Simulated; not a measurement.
Single-point calculation of C2H6AlN (charge +1)

- system: C2H6AlN (Al(CNMe)H3), charge +1, multiplicity 2
- method: UKS PBE-D4/def2-TZVP

The geometry comes from this level: r2SCAN-D4/def2-SVP.

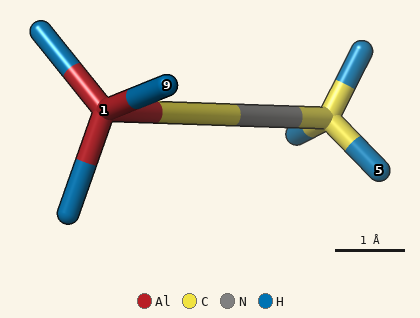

Figure 1. The structure as given in the input (stick view, seen at a tilt; atoms are numbered from 1 in the order of the input). Sticks mark near contacts. Bond lengths as drawn: Al–C 2.08 Å, Al–H 1.61 Å, C–H 1.10 Å and C–N 1.17 to 1.41 Å.

**Input**
```yaml
crystal:
  periodic: [false, false, false]
  atoms:
    - {symbol: Al, position_ang: [0.000835, 0.005169, -2.430799]}
    - {symbol: C, position_ang: [-0.001004, 0.001367, -0.346600]}
    - {symbol: N, position_ang: [-0.002928, -0.000864, 0.819903]}
    - {symbol: C, position_ang: [-0.000606, -0.004835, 2.230058]}
    - {symbol: H, position_ang: [-1.035703, -0.015799, 2.601195]}
    - {symbol: H, position_ang: [0.509285, 0.896101, 2.601015]}
    - {symbol: H, position_ang: [0.526493, -0.897956, 2.595840]}
    - {symbol: H, position_ang: [1.585812, 0.006958, -2.687793]}
    - {symbol: H, position_ang: [-0.792219, 1.377187, -2.689346]}
    - {symbol: H, position_ang: [-0.789976, -1.367347, -2.693473]}
basis:
  gaussian: {orbitals: def2-TZVP, initial_orbitals: start.molden}
total_charge: 1
magnetization: {spin_polarized: true, initial_magnetization: 1}
hamiltonian: {xc: pbe, dispersion: d4}
scf: {omitted_lower_state_checks: [starts]}
output: {orbitals: {seedname: orbitals}}
```

Hardware: 4 threads of Arm Neoverse V1, 95 GiB of memory available, shared host.

Launch command:
```bash
dft run in.yaml --threads 4 --pin off --events-out ev --progress --plain --max-ram 3916MiB
```

**The program's output**
```
Functional definition: PBE
  name "PBE"
  cite "Perdew, Burke & Ernzerhof, Phys. Rev. Lett. 77, 3865 (1996) doi:10.1103/PhysRevLett.77.3865"
  parent pbe
  parameter kappa = 0.804
  parameter beta = 0.06672455060314922
  exchange = pbe_x(kappa = kappa, mu = beta*pi^2/3)
  correlation = pbe_c(beta = beta)
these checks for a lower state are left out or cut short: starts
1038 factors; their error is unknown
mean field evaluation 1: about -10240.8326 eV, gradient 6.7e0 eV
mean field evaluation 2: about -10240.9450 eV, gradient 1.8e-1 eV
mean field evaluation 4: about -10240.9278 eV, gradient 6.5e-3 eV
mean field evaluation 8: about -10240.9278 eV, gradient 4.8e-5 eV
mean field -10240.92776182 eV, -376.3471536966 hartree, gradient 2.8e-5 eV, S^2 0.756977; 0 other end points of the search recorded, 0 dependent functions left out
reference -10240.92781272 eV, -376.3471555673 hartree; 19, 18 occupied and 147, 148 virtual orbitals, 1038 factors
Total energy: -10241.05433359 eV, -376.3518051235 hartree
Checks for a lower state left out: starts
```

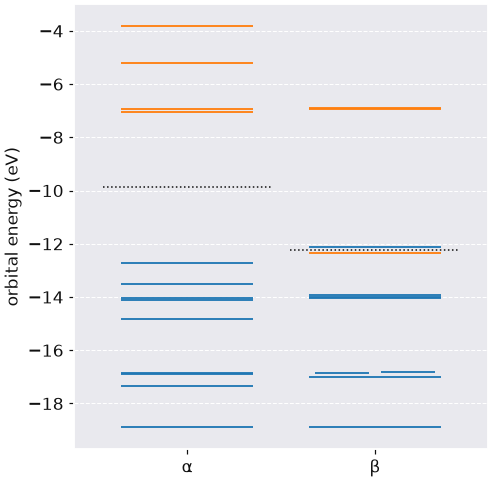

Figure 2. Orbital energies near the frontier for α and β spins; the dotted line parts filled from empty levels, and levels within 0.02 eV of each other stand side by side. α: highest filled −12.71 eV, lowest empty −7.06 eV, 5.65 eV apart; β: highest filled −12.12 eV, lowest empty −12.36 eV, −0.24 eV apart.

**Key numbers**

| quantity | value |
| --- | --- |
| outcome | converged |
| total energy | −10241.0543 eV |
| mean-field energy | −10240.9278 eV |
| dispersion energy | −0.1265 eV |
| ⟨S²⟩ | 0.757 |
| SCF solution under orbital rotations | stable |
| HOMO (either spin) | −12.12 eV |
| LUMO (either spin) | −12.36 eV |
| wall time | 2.3 s (CPU time 8.5 s) |
| peak memory | 0.34 GiB |
